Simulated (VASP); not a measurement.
# RuC$_{2}$: geometry relaxation (part 1 of 2)

RuC$_{2}$ (Fm-3m, 3 atoms in the cell), computed with Kohn-Sham DFT of a periodic cell, PBE, VASP PAW PBE potentials, recommended, no spin polarisation (VASP 6.6.1).

The structure was made by swapping elements on the sites of another compound; it need not be a known phase. It belongs to a series of runs on one base structure; here: species swapped into the CrH2 type (Fm-3m, No. 225).

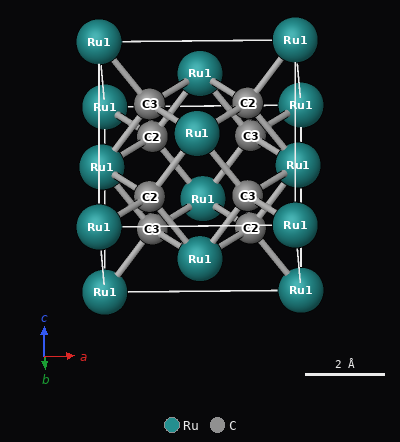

Fig. 1: The input geometry (ball-and-stick view of the cell 4 times as large as that of the calculation, set on its symmetry axes, seen at an oblique angle; atoms are numbered from 1 in the order of the input). Near neighbours in the crystal (not all of them lie inside the picture): Ru has 8 C at 2.17 Å; C has 4 Ru at 2.17 Å.

Key numbers

| quantity | value |
| --- | --- |
| outcome | converged |
| space group (tolerance 0.01 Å) | Fm-3m (225) |
| electrons treated | 22 |
| free energy | −22.1096 eV |
| Fermi energy | 9.035 eV |
| gap on the k-point mesh | none (metallic) |
| pressure | −0.33 GPa |
| final volume | 29.75 Å³ |
| largest force (length of the vector) at the end | under 0.001 eV/Å |
| final cell | a = 3.478 Å, b = 3.478 Å, c = 3.478 Å, α = 60.00°, β = 60.00°, γ = 60.00° |
| hardware | 1 thread of Intel Xeon @ 2.50GHz (Skylake/Cascade Lake), 192 GiB of memory available, shared host |
| wall time | 38 s |
| peak memory | 0.16 GiB |

Notes

The volume changed by more than 5 % on the plane waves of the start, so the result carries a basis error; a second relaxation from the end is advised.

INCAR
```
SYSTEM = RuC2
ALGO = Normal
EDIFF = 1E-6
EDIFFG = -0.04
ENCUT = 600
GGA = PE
IBRION = 2
ISIF = 3
ISMEAR = 0
LASPH = .True.
LCHARG = .False.
LREAL = .False.
LWAVE = .False.
NELM = 100
NSW = 90
PREC = Accurate
SIGMA = 0.1
```

KPOINTS
```
k-points
0
Gamma
  6 6 6
  0 0 0
```

POSCAR
```
RuC2
1.0
    0.0000000000      2.5085169700      2.5085169700
    2.5085169700      0.0000000000      2.5085169700
    2.5085169700      2.5085169700      0.0000000000
Ru C
1 2
Direct
    0.0000000000      0.0000000000      0.0000000000
    0.2500000000      0.2500000000      0.2500000000
    0.7500000000      0.7500000000      0.7500000000
```

Command:
```bash
cat potpaw_PBE.64/Ru_pv/POTCAR potpaw_PBE.64/C/POTCAR > POTCAR
mpirun -np 1 vasp_std > vasp.out
```

OSZICAR
```
N       E                     dE             d eps       ncg     rms          rms(c)
DAV:   1     0.174781128178E+03    0.17478E+03   -0.13913E+04   480   0.163E+03
DAV:   2    -0.191808892862E+02   -0.19396E+03   -0.19176E+03   627   0.398E+02
DAV:   3    -0.252241639426E+02   -0.60433E+01   -0.59806E+01   557   0.680E+01
DAV:   4    -0.253281249224E+02   -0.10396E+00   -0.10388E+00   579   0.863E+00
DAV:   5    -0.253298450319E+02   -0.17201E-02   -0.17189E-02   607   0.997E-01    0.260E+01
DAV:   6    -0.283000600345E+02   -0.29702E+01   -0.11673E+02   550   0.675E+01    0.214E+01
DAV:   7    -0.220303614913E+02    0.62697E+01   -0.22669E+01   562   0.447E+01    0.391E+00
DAV:   8    -0.220236657198E+02    0.66958E-02   -0.16582E+00   592   0.867E+00    0.339E+00
DAV:   9    -0.220266692580E+02   -0.30035E-02   -0.39770E-02   543   0.189E+00    0.603E-01
DAV:  10    -0.220217480969E+02    0.49212E-02   -0.22214E-02   536   0.899E-01    0.188E-01
DAV:  11    -0.220221643495E+02   -0.41625E-03   -0.23370E-03   564   0.327E-01    0.859E-02
DAV:  12    -0.220220187332E+02    0.14562E-03   -0.80598E-04   515   0.160E-01    0.189E-02
DAV:  13    -0.220220282893E+02   -0.95561E-05   -0.38188E-05   571   0.528E-02    0.141E-02
DAV:  14    -0.220220263807E+02    0.19086E-05   -0.91423E-06   557   0.164E-02    0.178E-03
DAV:  15    -0.220220266383E+02   -0.25759E-06   -0.23801E-07   296   0.475E-03
   1 F= -.22022027E+02 E0= -.22019632E+02  d E =-.220220E+02
       N       E                     dE             d eps       ncg     rms          rms(c)
DAV:   1    -0.288169391365E+02   -0.67949E+01   -0.11674E+02   501   0.127E+02    0.327E+01
DAV:   2    -0.260408085986E+02    0.27761E+01   -0.10121E+02   502   0.798E+01    0.151E+01
DAV:   3    -0.221088803853E+02    0.39319E+01   -0.15778E+01   533   0.390E+01    0.384E+00
DAV:   4    -0.219534558349E+02    0.15542E+00   -0.13037E+00   501   0.877E+00    0.160E+00
DAV:   5    -0.219424618452E+02    0.10994E-01   -0.89917E-02   557   0.324E+00    0.132E+00
DAV:   6    -0.219438181057E+02   -0.13563E-02   -0.16334E-02   508   0.915E-01    0.285E-01
DAV:   7    -0.219439266112E+02   -0.10851E-03   -0.18044E-03   630   0.291E-01    0.571E-02
DAV:   8    -0.219439368295E+02   -0.10218E-04   -0.34712E-05   526   0.529E-02    0.106E-02
DAV:   9    -0.219439352333E+02    0.15962E-05   -0.35922E-06   535   0.134E-02    0.223E-03
DAV:  10    -0.219439351684E+02    0.64937E-07   -0.30145E-07   282   0.414E-03
   2 F= -.21943935E+02 E0= -.21941443E+02  d E =0.780915E-01
       N       E                     dE             d eps       ncg     rms          rms(c)
DAV:   1    -0.243954943591E+02   -0.24516E+01   -0.38310E+01   494   0.778E+01    0.123E+01
DAV:   2    -0.240578899987E+02    0.33760E+00   -0.35284E+01   569   0.537E+01    0.113E+01
DAV:   3    -0.221355926271E+02    0.19223E+01   -0.10912E+01   575   0.236E+01    0.423E+00
DAV:   4    -0.221060509665E+02    0.29542E-01   -0.25860E-01   487   0.499E+00    0.135E+00
DAV:   5    -0.221083781069E+02   -0.23271E-02   -0.12512E-02   557   0.960E-01    0.475E-01
DAV:   6    -0.221095344596E+02   -0.11564E-02   -0.36201E-03   515   0.428E-01    0.598E-02
DAV:   7    -0.221095851295E+02   -0.50670E-04   -0.17328E-04   693   0.990E-02    0.338E-02
DAV:   8    -0.221095864830E+02   -0.13535E-05   -0.49286E-06   557   0.197E-02    0.105E-02
DAV:   9    -0.221095865762E+02   -0.93193E-07   -0.27068E-06   438   0.139E-02
   3 F= -.22109587E+02 E0= -.22107148E+02  d E =-.875599E-01
```

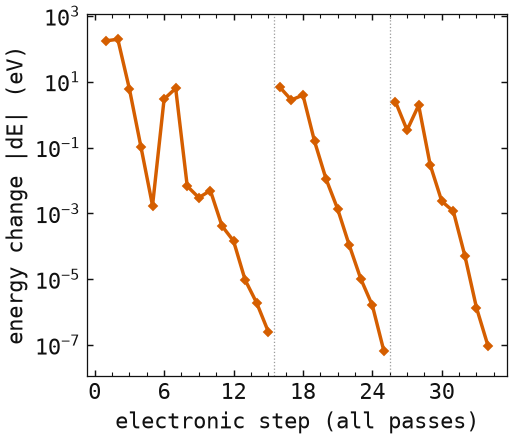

Fig. 2: Convergence of the self-consistent field: energy change |dE| against the electronic step. Each stretch between dotted lines is the SCF of one geometry step of a relaxation. The 3 ionic steps take 9 to 15 electronic steps each. The density is held fixed in the first few steps, and dE rises again when its update begins.

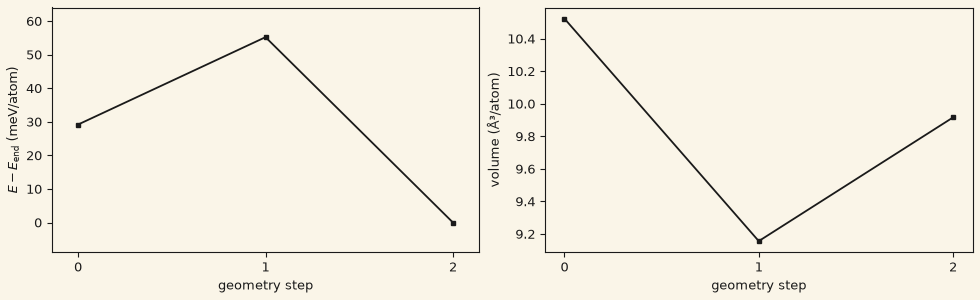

Fig. 3: Progress of the relaxation, step by step (steps are counted from 0).

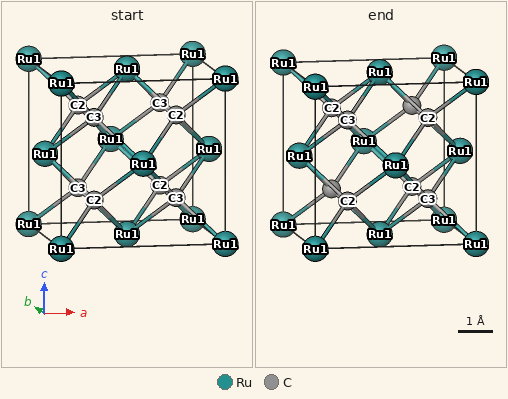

Fig. 4: Before (left) and after (right) the relaxation, at one scale (ball-and-stick view of the cell 4 times as large as that of the calculation, set on its symmetry axes, seen slightly off an axis). The energy falls by 29.2 meV per atom in 2 geometry steps. All forces vanish by symmetry, so only the cell relaxes. The atoms keep their places relative to the cell (all moves are under 0.005 Å). Cell: a = b = c 5.017 → 4.919 Å (−2.0 %). Volume −5.8 %. Distances before and after: Ru1–C2 2.172 → 2.130 Å. The space group stays Fm-3m (No. 225). (Atoms are counted from 1 in the order of the input.)

Parts of OUTCAR
```
SYSTEM = RuC2
   EDIFF = 1E-6
   EDIFFG = -0.04
   ENCUT = 600
   GGA = PE
   IBRION = 2
   ISIF = 3
   ISMEAR = 0
   LASPH = .True.
   LREAL = .False.
   NELM = 100
   NSW = 90
   PREC = Accurate

 ion  position               nearest neighbor table
   1  0.000  0.000  0.000-   3 2.17   3 2.17   3 2.17   2 2.17   2 2.17   2 2.17   3 2.17   2 2.17

   2  0.250  0.250  0.250-   1 2.17   1 2.17   1 2.17   1 2.17
   3  0.750  0.750  0.750-   1 2.17   1 2.17   1 2.17   1 2.17

  LATTYP: Found a face centered cubic cell.
 ALAT       =     5.0170339400

  Lattice vectors:

 A1 = (   0.0000000000,   2.5085169700,   2.5085169700)
 A2 = (   2.5085169700,   0.0000000000,   2.5085169700)
 A3 = (   2.5085169700,   2.5085169700,   0.0000000000)

Analysis of symmetry for initial positions (statically):
=====================================================================
 Subroutine PRICEL returns:
 Original cell was already a primitive cell.

 Routine SETGRP: Setting up the symmetry group for a
 face centered cubic supercell.

 Subroutine GETGRP returns: Found 48 space group operations
 (whereof 48 operations were pure point group operations)
 out of a pool of 48 trial point group operations.

The static configuration has the point symmetry O_h .

Analysis of symmetry for dynamics (positions and initial velocities):
=====================================================================
 Subroutine PRICEL returns:
 Original cell was already a primitive cell.

 Routine SETGRP: Setting up the symmetry group for a
 face centered cubic supercell.

 Subroutine GETGRP returns: Found 48 space group operations
 (whereof 48 operations were pure point group operations)
 out of a pool of 48 trial point group operations.

The dynamic configuration has the point symmetry O_h .

 Subroutine INISYM returns: Found 48 space group operations
 (whereof 48 operations are pure point group operations),
 and found     1 'primitive' translations

----------------------------------------------------------------------------------------

                                     Primitive cell

  volume of cell :      31.5705

  direct lattice vectors                    reciprocal lattice vectors
     0.000000000  2.508516970  2.508516970    -0.199320956  0.199320956  0.199320956
     2.508516970  0.000000000  2.508516970     0.199320956 -0.199320956  0.199320956
     2.508516970  2.508516970  0.000000000     0.199320956  0.199320956 -0.199320956

  length of vectors
     3.547578720  3.547578720  3.547578720     0.345234022  0.345234022  0.345234022

  position of ions in fractional coordinates (direct lattice)
     0.000000000  0.000000000  0.000000000
     0.250000000  0.250000000  0.250000000
     0.750000000  0.750000000  0.750000000

  ion indices of the primitive-cell ions
   primitive index   ion index
                 1           1
                 2           2
                 3           3

----------------------------------------------------------------------------------------

 KPOINTS: k-points

Automatic generation of k-mesh.
 Grid dimensions read from file:
 generate k-points for:    6    6    6

 Generating k-lattice:

  Cartesian coordinates                     Fractional coordinates (reciprocal lattice)
    -0.033220159  0.033220159  0.033220159     0.166666667  0.000000000  0.000000000
     0.033220159 -0.033220159  0.033220159     0.000000000  0.166666667  0.000000000
     0.033220159  0.033220159 -0.033220159     0.000000000  0.000000000  0.166666667

  Length of vectors
     0.057539004  0.057539004  0.057539004

  Shift w.r.t. Gamma in fractional coordinates (k-lattice)
     0.000000000  0.000000000  0.000000000

 Subroutine IBZKPT returns following result:
 ===========================================

 Found     16 irreducible k-points:

 Following reciprocal coordinates:
            Coordinates               Weight
  0.000000  0.000000  0.000000      1.000000
  0.166667  0.000000  0.000000      8.000000
  0.333333  0.000000  0.000000      8.000000
  0.500000  0.000000  0.000000      4.000000
  0.166667  0.166667  0.000000      6.000000
  0.333333  0.166667  0.000000     24.000000
  0.500000  0.166667  0.000000     24.000000
 -0.333333  0.166667  0.000000     24.000000
 -0.166667  0.166667  0.000000     12.000000
  0.333333  0.333333  0.000000      6.000000
  0.500000  0.333333  0.000000     24.000000
 -0.333333  0.333333  0.000000     12.000000
  0.500000  0.500000  0.000000      3.000000
  0.500000  0.333333  0.166667     24.000000
 -0.333333  0.333333  0.166667     24.000000
 -0.333333  0.500000  0.166667     12.000000
   k-points           NKPTS =     16   k-points in BZ     NKDIM =     16   number of bands    NBANDS=     15
   number of dos      NEDOS =    301   number of ions     NIONS =      3
   total plane-waves  NPLWV =  21952
   dimension x,y,z NGX =    28 NGY =   28 NGZ =   28
   dimension x,y,z NGXF=    56 NGYF=   56 NGZF=   56
   ions per type =               1   2
   NGX,Y,Z   is equivalent  to a cutoff of  13.12, 13.12, 13.12 a.u.
   NGXF,Y,Z  is equivalent  to a cutoff of  26.24, 26.24, 26.24 a.u.
 SYSTEM =  RuC2
   PREC   = accura    normal or accurate (medium, high low for compatibility)
   ISTART =      0    job   : 0-new  1-cont  2-samecut
   ICHARG =      2    charge: 1-file 2-atom 10-const
   ISPIN  =      1    spin polarized calculation?
   LNONCOLLINEAR =      F non collinear calculations
   LSORBIT =      F    spin-orbit coupling
   LASPH  =      T    aspherical Exc in radial PAW
   ENCUT  =  600.0 eV  44.10 Ry    6.64 a.u.   7.09  7.09  7.09*2*pi/ulx,y,z
   NELM   =    100;   NELMIN=  2; NELMDL= -5     # of ELM steps
   EDIFF  = 0.1E-05   stopping-criterion for ELM
   LREAL  =      F    real-space projection
   EDIFFG = -.4E-01   stopping-criterion for IOM
   NSW    =     90    number of steps for IOM
   IBRION =      2    ionic relax: 0-MD 1-quasi-New 2-CG
   NFREE  =      1    steps in history (QN), initial steepest desc. (CG)
   ISIF   =      3    stress and relaxation
   ISYM   =      2    0-nonsym 1-usesym 2-fastsym
   POTIM  = 0.5000    time-step for ionic-motion
   TEBEG  =    0.0;   TEEND  =   0.0 temperature during run
   PSTRESS=    0.0 pullay stress
   NELECT =      22.0000    total number of electrons
   NUPDOWN=      -1.0000    fix difference up-down
   EMIN   =  10.00;   EMAX   =-10.00  energy-range for DOS
   EFERMI =   0.00;   METHOD = LEGACY
   ISMEAR =     0;   SIGMA  =   0.10  broadening in eV -4-tet -1-fermi 0-gaus
   EFERMI_NEDOS =   21; number of points for ismear=-14 and -15
   IALGO  =     38    algorithm
   IMIX   =      4    mixing-type and parameters
     AMIX     =   0.40;   BMIX     =  1.00
     AMIX_MAG =   1.60;   BMIX_MAG =  1.00
  volume/ion in A,a.u.               =      10.52        71.02
  Fermi-wavevector in a.u.,A,eV,Ry     =   1.451405  2.742758 28.661722  2.106577
  Thomas-Fermi vector in A             =   2.568906
   LORBIT       =      0    0 simple, 1 ext, 2 COOP (PROOUT), +10 PAW based schemes
   GGA     = PE    functional components
   LHFCALC =     F    Hartree Fock is set to
   AEXX    =    0.0000 exact exchange contribution
   IVDW    =     0    specifies the selected vdW correction
   LEPSILON=     F    determine dielectric tensor
   LRPA    =     F    only Hartree local field effects (RPA)
 conjugate gradient relaxation of ions
 non-spin polarized calculation
 Gauss-broadening in eV      SIGMA  =   0.10
  energy-cutoff  :      600.00
  volume of cell :       31.57
 maximum number of plane-waves:      1067
   NGX = 15   NGY = 15   NGZ = 15

--------------------------------------- Ionic step        1  -------------------------------------------

 number of electron      22.0000001 magnetization

 Free energy of the ion-electron system (eV)
  ---------------------------------------------------
  ext. energy  EPLUGINS =         0.00000000
  ---------------------------------------------------
  free energy    TOTEN  =       -22.02202664 eV

  energy without entropy =      -22.01723738  energy(sigma->0) =      -22.01963201

------------------------ aborting loop because EDIFF is reached ----------------------------------------
```
